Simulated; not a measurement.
# SiO2: vibrations at Γ and dielectric response

Aim: the dielectric constants and Born charges of SiO2, database structure, and its zone-centre vibrations.

Code: an electronic-structure code. Linear response, PAW datasets, plane waves. (Simulation; spin polarisation is off.)

### Step 1. The system as given

The cell was relaxed beforehand with PBEsol.

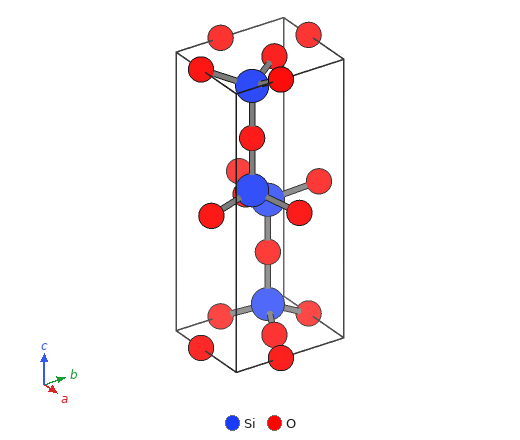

The structure, slightly off an axis: silicon blue, oxygen red.

The structure in full:

```cif
data_structure
_symmetry_space_group_name_H-M 'P 1'
_symmetry_Int_Tables_number 1
_cell_length_a 5.0634
_cell_length_b 5.0634
_cell_length_c 8.5941
_cell_angle_alpha 90.000
_cell_angle_beta 90.000
_cell_angle_gamma 120.000
_cell_volume 190.82
loop_
_atom_site_label
_atom_site_type_symbol
_atom_site_fract_x
_atom_site_fract_y
_atom_site_fract_z
_atom_site_occupancy
Si1 Si 0.66667 0.33333 0.93717 1
Si2 Si 0.66667 0.33333 0.56283 1
Si3 Si 0.33333 0.66667 0.06283 1
Si4 Si 0.33333 0.66667 0.43717 1
O1 O 0.00000 0.41420 0.00000 1
O2 O 0.41420 0.41420 0.50000 1
O3 O 0.58580 0.00000 0.50000 1
O4 O 0.58580 0.58580 0.00000 1
O5 O 0.00000 0.58580 0.50000 1
O6 O 0.66667 0.33333 0.75000 1
O7 O 0.33333 0.66667 0.25000 1
O8 O 0.41420 0.00000 0.00000 1
```

### Step 2. Zone-centre modes, PBEsol

The input, input.yaml:

```yaml
crystal:
  lattice:
    - [5.0634470641, 0.0, 0.0]
    - [-2.5317235321, 4.3850737882, 0.0]
    - [0.0, 0.0, 8.5941381489]
  atoms:
    - { symbol: Si, position: [0.6666666667, 0.3333333333, 0.9371661547] }
    - { symbol: Si, position: [0.6666666667, 0.3333333333, 0.5628338453] }
    - { symbol: Si, position: [0.3333333333, 0.6666666667, 0.0628338453] }
    - { symbol: Si, position: [0.3333333333, 0.6666666667, 0.4371661547] }
    - { symbol: O, position: [0.0, 0.4141965796, 0.0] }
    - { symbol: O, position: [0.4141965796, 0.4141965796, 0.5] }
    - { symbol: O, position: [0.5858034204, 0.0, 0.5] }
    - { symbol: O, position: [0.5858034204, 0.5858034204, 0.0] }
    - { symbol: O, position: [0.0, 0.5858034204, 0.5] }
    - { symbol: O, position: [0.6666666667, 0.3333333333, 0.75] }
    - { symbol: O, position: [0.3333333333, 0.6666666667, 0.25] }
    - { symbol: O, position: [0.4141965796, 0.0, 0.0] }
kpoints:
  mp_grid: { grid: [6, 6, 4] }
hamiltonian:
  xc: pbesol
scf:
  occupations: { method: fixed }
phonons:
  method: dfpt
  dielectric: true
  qpoints: [[0, 0, 0]]
  rigid_motions: translations
```

Launch:

```console
$ dft run input.yaml --threads 8 --pin off --max-ram 20275MiB --backend cpu --events-out ev --progress --plain --runs-dir out
```

Log:

```text
Warning: RAYON_NUM_THREADS=8 ignored (pool sized by the plan → 8); use --threads N
Engine: dft, x86_64-unknown-linux-gnu
Pseudopotentials: kind: paw
Pseudopotential: Si, paw, valence charge 4, recommended cutoff 420 eV (normal), Si.paw
Pseudopotential: O, paw, valence charge 6, recommended cutoff 420 eV (normal), O.paw
Functional definition: PBEsol
  exchange = pbesol_x
  correlation = pbesol_c
Crystal: 12 atoms, lattice volume = 190.821 Å³
Basis set: ecut = 420 eV, 3791 PW (Γ), exchange–correlation on 72×72×120 points (8 copies of the dense FFT grid, shifted against one another)
Bands: 44, of which v1, the nominal top of the filled ones, is band 32 counted from 1 (31 counted from 0)
Symmetry: 12 space group operations
k-points: 76 of 144 (irreducible under 1 space group operation, time reversal used)
Non-local potential: Si, projectors of the file, l = 0: 2, l = 1: 2, l = 2: 2
Non-local potential: O, projectors of the file, l = 0: 2, l = 1: 2, l = 2: 1
PAW form: soft (Blöchl's): semilocal exchange-correlation on the pseudo side does not see the compensation charge
PAW frozen core: Si, regenerated for the run's functional, and the local potential with it (the file was generated under x = pbe(κ = 0.804, μ = 0.2195149727645171), c = pbe(β = 0.06672455060314922))
PAW frozen core: O, regenerated for the run's functional, and the local potential with it (the file was generated under x = pbe(κ = 0.804, μ = 0.2195149727645171), c = pbe(β = 0.06672455060314922))
PAW one-centre angular grid: Si, 110 points (default); XC on 64 Gauss nodes
PAW one-centre angular grid: O, 110 points (default); XC on 64 Gauss nodes
Initial density: superposition of atomic densities (neutral atoms: chi_scale 0, normalization atom), corrected by the library's trained network
Initial wavefunctions: pseudopotential atomic-orbital guess
Functional: x = pbesol(κ = 0.804, μ = 0.12345679012345678), c = pbesol(β = 0.046)
SCF iter   1: F=—  HF=-6986.466139 eV  |F-HF|=—  |Δ(HF+E_count)|=         —  Δρ=1.06e-2  dr2=1.59e-1  ethr=1.77e-3  ⟨swp⟩=4.6  Hψ=14407  notcnv=0  defer=717
preconditioner: auto → Resta (q_TF=auto, 2.274 Å⁻¹)  ε∞=2.7  [insulator: Δε(μ)=5.393 eV  Ē_g=16.348 eV  n_scr=36 (ndim 8)  ℏωp=21.5 eV  f_vac=0.284  ε∞_Penn≈2.7]
SCF iter   2: F=—  HF=-6986.422455 eV  |F-HF|=—  |Δ(HF+E_count)|=   4.37e-2  Δρ=1.49e-3  dr2=1.37e-3  ethr=2.48e-4  ⟨swp⟩=2.1  Hψ=5937  notcnv=0  defer=757
SCF iter   3: F=—  HF=-6986.422831 eV  |F-HF|=—  |Δ(HF+E_count)|=   3.75e-4  Δρ=5.51e-4  dr2=2.53e-4  ethr=2.14e-6  ⟨swp⟩=2.0  Hψ=5025  notcnv=0  defer=760
SCF iter   4: F=—  HF=-6986.423138 eV  |F-HF|=—  |Δ(HF+E_count)|=   3.07e-4  Δρ=6.44e-5  dr2=8.80e-6  ethr=3.95e-7  ⟨swp⟩=2.0  Hψ=4411  notcnv=0  defer=760
SCF iter   5: F=—  HF=-6986.423146 eV  |F-HF|=—  |Δ(HF+E_count)|=   7.88e-6  Δρ=1.69e-5  dr2=4.77e-7  ethr=1.37e-8  ⟨swp⟩=2.0  Hψ=5039  notcnv=0  defer=725
SCF iter   6: F=—  HF=-6986.423054 eV  |F-HF|=—  |Δ(HF+E_count)|=   9.21e-5  Δρ=1.40e-5  dr2=2.91e-7  ethr=7.45e-10  ⟨swp⟩=2.0  Hψ=5469  notcnv=0  defer=488
SCF iter   7: F=—  HF=-6986.423054 eV  |F-HF|=—  |Δ(HF+E_count)|=   3.81e-9  Δρ=2.99e-6  dr2=1.65e-8  ethr=4.55e-10  ⟨swp⟩=2.0  Hψ=4965  notcnv=0  defer=494
SCF iter   8: F=—  HF=-6986.423054 eV  |F-HF|=—  |Δ(HF+E_count)|=   1.87e-8  Δρ=6.35e-7  dr2=6.71e-10  ethr=2.58e-11  ⟨swp⟩=2.0  Hψ=5133  notcnv=0  defer=502
SCF iter   9: F=-6986.423054 eV  HF=-6986.423054 eV  |F-HF|=1.09e-11  |Δ(HF+E_count)|=  3.58e-10  Δρ=2.05e-7  dr2=6.15e-11  ethr=1.00e-12  ⟨swp⟩=17.8  Hψ=24421  notcnv=0
SCF 1 converged in 9 iterations: F = -6986.423054 eV  dr2 = 6.15e-11
DFPT response loops at Γ: preconditioner auto → none (the input reference at scf.mixing.eps_inf says where Resta's filter doesn't serve); β = 0.50; Broyden in place of MSR1
SCF converged after 9 iterations
Free energy (F): -6986.423054 eV
Harris-Foulkes:  -6986.423054 eV  (|F-HF|=1.09e-11)
Internal energy: -6986.423054 eV  (E = F + TS)
E sigma→0 (E₀):  -6986.423054 eV
Fermi energy:    0.542624 eV
--- Per-component energies (eV) ---
  E_band       = -410.361305
  E_kinetic    = 1604.043250
  E_local      = -4932.899466  (includes V_loc(G=0)·N_el)
  E_nonlocal   = 483.917426
  E_hartree    = 1840.753035
  E_xc         = -805.290303
  E_vxc        = -940.089473  (∫ρ·V_xc dr)
  E_paw        = -3224.274007  (= ΣΔE_a)
  E_vpaw       = -306.860275  (= ΣTr[D̂ρ^β])
  E_aug_tail   = 0.020840  (compensation charges beyond the density's cutoff)
  E_ewald      = -1953.102375
  E_core_change = 0.408546  (= ΣΔE_core)
  E_smearing   = -0.000000  (= −TS)
  E_closure    = -0.000000  (closes the sum)
  Σ components = -6986.423054   (vs F -6986.423054, Δ=0.00e0)
--- Band table (eV; the first three rows and the last of 76) ---
  k-point 0: bands = ["-18.7917", "-18.3897", "-17.3846", "-16.7324", "-16.7200", "-16.7200", "-16.7090", "-16.7090", "-9.1871", "-7.9274", "-6.0265", "-5.2608", "-5.2327", "-5.2327", "-5.0503", "-5.0503", "-2.5100", "-2.0458", "-2.0458", "-1.7087", "-1.7087", "-1.4485", "-1.3723", "-1.3723", "-1.3362", "-1.3362", "-0.2930", "-0.2829", "-0.2829", "-0.2352", "0.4844", "0.4844", "6.0767", "8.1883", "8.9152", "9.2821", "9.7618", "9.7618", "10.2812", "10.5392", "10.5392", "10.8347", "12.3076", "12.3076"]
  k-point 1: bands = ["-18.7482", "-18.4733", "-17.2666", "-16.8149", "-16.7196", "-16.7171", "-16.7119", "-16.7093", "-9.0392", "-8.1739", "-5.8482", "-5.3332", "-5.2683", "-5.1437", "-5.1423", "-5.0085", "-2.3696", "-2.0399", "-1.9836", "-1.7992", "-1.7645", "-1.6213", "-1.3589", "-1.3580", "-1.3377", "-1.3371", "-0.3207", "-0.2806", "-0.2414", "0.0080", "0.2233", "0.5426", "6.2939", "7.6149", "9.4332", "9.4757", "9.5028", "9.9783", "10.2508", "10.3002", "10.6029", "11.1025", "11.8823", "12.3797"]
  k-point 2: bands = ["-18.6283", "-18.6283", "-17.0255", "-17.0255", "-16.7163", "-16.7163", "-16.7127", "-16.7127", "-8.6487", "-8.6487", "-5.5454", "-5.5454", "-5.2323", "-5.2323", "-5.0478", "-5.0478", "-2.0108", "-2.0108", "-1.9495", "-1.9495", "-1.8791", "-1.8791", "-1.3439", "-1.3439", "-1.3436", "-1.3436", "-0.2585", "-0.2585", "-0.1010", "-0.1010", "0.3511", "0.3511", "6.8629", "6.8629", "9.5951", "9.5951", "9.8698", "9.8698", "10.1521", "10.1521", "10.9234", "10.9234", "12.1036", "12.1036"]
  k-point 75: bands = ["-18.2283", "-18.2283", "-17.5440", "-17.5440", "-16.7496", "-16.7496", "-16.7384", "-16.7384", "-7.8588", "-7.8588", "-6.2077", "-6.2077", "-4.8611", "-4.8611", "-4.7636", "-4.7636", "-2.4411", "-2.4411", "-2.1809", "-2.1809", "-1.8111", "-1.8111", "-1.6153", "-1.6153", "-1.1906", "-1.1906", "-0.5419", "-0.5419", "-0.1906", "-0.1906", "0.1726", "0.1726", "8.6312", "8.6312", "9.1484", "9.1484", "9.8834", "9.8834", "10.4513", "10.4513", "11.0764", "11.0764", "11.2438", "11.2438"]
--- Phonons (Γ-DFPT): 6 representative perturbations + reference, on 76 of 144 k-points (Σ response iterations 24) ---
  k mesh reduced under 1 symmetry operation, with k and −k counted as one. Each operation leaves every solved perturbation unchanged. A smaller set is not considered because the run solves the response to a homogeneous field
  ASR residual: 4.302e-4 → 0.000e0 eV/Å²; symmetrization residual: 2.997e-5 eV/Å²
  ASR residual per site (eV/Å²): 4.30e-4 4.30e-4 4.30e-4 4.30e-4 1.75e-4 1.75e-4 1.78e-4 1.75e-4 1.75e-4 3.53e-4 3.53e-4 1.78e-4
  Γ frequencies (cm⁻¹): -17.17 -17.17 -12.14 -12.14 0.00 0.00 0.00 239.95 252.23 252.23 275.49 284.97 284.97 330.18 358.95 358.95 414.35 432.69 432.69 433.32 433.32 463.83 676.20 749.52 756.76 756.76 757.58 757.58 1069.39 1069.39 1070.31 1070.31 1082.11 1146.69 1168.99 1241.64
  ε∞ (high-frequency dielectric tensor):
        2.171439     0.000000     0.000000
       -0.000000     2.171439     0.000000
        0.000000     0.000000     2.186746
  softest optical mode at Γ: -17.17 cm⁻¹; the repairs (sum rule, projections) moved no ω² at Γ by more than (4.98 cm⁻¹)²
  Born effective charges Z* (e; rows j = field, columns β = displacement):
    site 0:
         3.33720   -0.31683    0.00000
         0.31683    3.33720   -0.00000
         0.00000    0.00000    3.47884
    site 1:
         3.33720    0.31683    0.00000
        -0.31683    3.33720   -0.00000
         0.00000    0.00000    3.47884
    site 2:
         3.33720    0.31683    0.00000
        -0.31683    3.33720   -0.00000
         0.00000    0.00000    3.47884
    site 3:
         3.33720   -0.31683    0.00000
         0.31683    3.33720   -0.00000
         0.00000    0.00000    3.47884
    site 4:
        -2.32016   -0.73543   -0.52888
        -0.73543   -1.47097   -0.30535
        -0.56343   -0.32530   -1.23124
    site 5:
        -2.32016    0.73543   -0.52888
         0.73543   -1.47097    0.30535
        -0.56343    0.32530   -1.23124
    site 6:
        -1.04637    0.00000    0.00000
         0.00000   -2.74476   -0.61070
         0.00000   -0.65060   -1.23124
    site 7:
        -2.32016    0.73543    0.52888
         0.73543   -1.47097   -0.30535
         0.56343   -0.32530   -1.23124
    site 8:
        -2.32016   -0.73543    0.52888
        -0.73543   -1.47097    0.30535
         0.56343    0.32530   -1.23124
    site 9:
        -0.98771    0.00000    0.00000
         0.00000   -0.98771   -0.00000
         0.00000    0.00000   -3.26395
    site 10:
        -0.98771    0.00000    0.00000
         0.00000   -0.98771   -0.00000
         0.00000    0.00000   -3.26395
    site 11:
        -1.04637    0.00000   -0.00000
         0.00000   -2.74476    0.61070
        -0.00000    0.65060   -1.23124
  Z* charge neutrality: 1.321e-4 e pre-enforcement
  k-mesh period / interband length: 30.4 Å / 1.01 Å = 30.20 at k = (0.0000, 0.0000, 0.0000), direct gap 5.592 eV — 14 or more, which is no proof of convergence
  optical modes at Γ without the LO–TO term, one row a degenerate level:
      ω (cm⁻¹)  modes    IR ((D/Å)²/amu)
        -17.17      2             0.0000
        -12.14      2             0.0107
        239.95      1             0.0000
        252.23      2             0.0000
        275.49      1             0.0000
        284.97      2             0.0000
        330.18      1             0.0000
        358.95      2             4.0902
        414.35      1            17.7492
        432.69      2             0.0000
        433.32      2            27.2504
        463.83      1             0.0000
        676.20      1             0.0000
        749.52      1             0.0000
        756.76      2             7.2203
        757.58      2             0.0000
       1069.39      2             0.0000
       1070.31      2           118.7861
       1082.11      1            54.3644
       1146.69      1            15.1560
       1168.99      1             0.0000
       1241.64      1             0.0000
  optical modes at Γ + LO–TO along q̂ = [1.0000, 0.0000, 0.0000]:
      ω (cm⁻¹)  modes    IR ((D/Å)²/amu)
        -17.17      2             0.0000
        -12.14      1             0.0054
        -11.48      1             0.0017
        239.95      1             0.0000
        252.23      2             0.0000
        275.49      1             0.0000
        284.97      2             0.0000
        330.18      1             0.0000
        358.95      1             2.0451
        364.50      1             0.2872
        414.35      1            17.7492
        432.69      2             0.0000
        433.32      1            13.6252
        463.83      1             0.0000
        491.60      1             7.6177
        676.20      1             0.0000
        749.52      1             0.0000
        756.76      1             3.6102
        757.58      2             0.0000
        765.82      1             1.9578
       1069.39      2             0.0000
       1070.31      1            59.3930
       1082.11      1            54.3644
       1146.69      1            15.1560
       1168.99      1             0.0000
       1216.07      1            68.8145
       1241.64      1             0.0000
  optical modes at Γ + LO–TO along q̂ = [0.0000, 1.0000, 0.0000]:
      ω (cm⁻¹)  modes    IR ((D/Å)²/amu)
        -17.17      2             0.0000
        -12.14      1             0.0054
        -11.48      1             0.0017
        239.95      1             0.0000
        252.23      2             0.0000
        275.49      1             0.0000
        284.97      2             0.0000
        330.18      1             0.0000
        358.95      1             2.0451
        364.50      1             0.2872
        414.35      1            17.7492
        432.69      2             0.0000
        433.32      1            13.6252
        463.83      1             0.0000
        491.60      1             7.6177
        676.20      1             0.0000
        749.52      1             0.0000
        756.76      1             3.6102
        757.58      2             0.0000
        765.82      1             1.9578
       1069.39      2             0.0000
       1070.31      1            59.3930
       1082.11      1            54.3644
       1146.69      1            15.1560
       1168.99      1             0.0000
       1216.07      1            68.8145
       1241.64      1             0.0000
  optical modes at Γ + LO–TO along q̂ = [0.0000, 0.0000, 1.0000]:
      ω (cm⁻¹)  modes    IR ((D/Å)²/amu)
        -17.17      2             0.0000
        -12.14      2             0.0107
        239.95      1             0.0000
        252.23      2             0.0000
        275.49      1             0.0000
        284.97      2             0.0000
        330.18      1             0.0000
        358.95      2             4.0902
        432.69      2             0.0000
        433.32      2            27.2504
        463.83      1             0.0000
        487.77      1             9.2869
        676.20      1             0.0000
        749.52      1             0.0000
        756.76      2             7.2203
        757.58      2             0.0000
       1069.39      2             0.0000
       1070.31      2           118.7861
       1128.00      1             2.7967
       1168.99      1             0.0000
       1241.64      1             0.0000
       1262.26      1            75.1860
--- Phonons (arbitrary-q DFPT): 1 explicit q-point ---
  q = [0, 0, 0] (of the zone-centre solve; hermiticity 8.84e-7, symmetrization 9.89e-8): -17.17 -17.17 -12.14 -12.14 -0.00 0.01 0.01 239.95 252.23 252.23 275.49 284.97 284.97 330.18 358.95 358.95 414.35 432.69 432.69 433.32 433.32 463.83 676.20 749.52 756.76 756.76 757.58 757.58 1069.39 1069.39 1070.31 1070.31 1082.11 1146.69 1168.99 1241.64
  sum rule: each row above includes the acoustic sum rule's correction from the zone centre's row sums; it moved no ω² by more than (2.45 cm⁻¹)²
```

Wall time 75 s (8 threads of an x86-64 CPU, shared host); peak memory 3 GiB.

ε∞ along the axes: 2.17, 2.17, 2.19. Mean Born charges: Si +3.38, O -1.75 to -1.67 e.

Optical modes without the LO–TO term:

```
frequency (cm⁻¹)  modes  IR strength ((D/Å)²/amu)  IR active
             -17      2                      0.00         no
             -12      2                      0.01        yes
             240      1                      0.00         no
             252      2                      0.00         no
             275      1                      0.00         no
             285      2                      0.00         no
             330      1                      0.00         no
             359      2                      4.09        yes
             414      1                     17.75        yes
             433      2                      0.00         no
             433      2                     27.25        yes
             464      1                      0.00         no
             676      1                      0.00         no
             750      1                      0.00         no
             757      2                      7.22        yes
             758      2                      0.00         no
            1069      2                      0.00         no
            1070      2                    118.79        yes
            1082      1                     54.36        yes
            1147      1                     15.16        yes
            1169      1                      0.00         no
            1242      1                      0.00         no
```

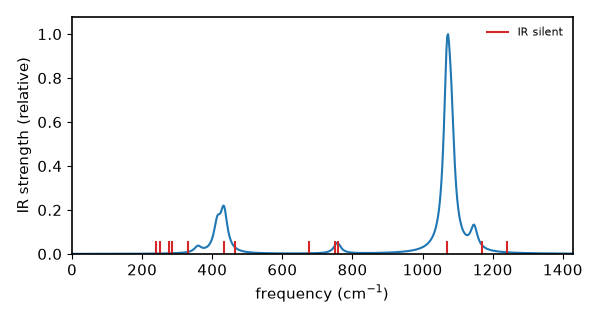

Infrared spectrum from the transverse modes, each line broadened by 12 cm⁻¹.

(Continued in part 2 of 2.)
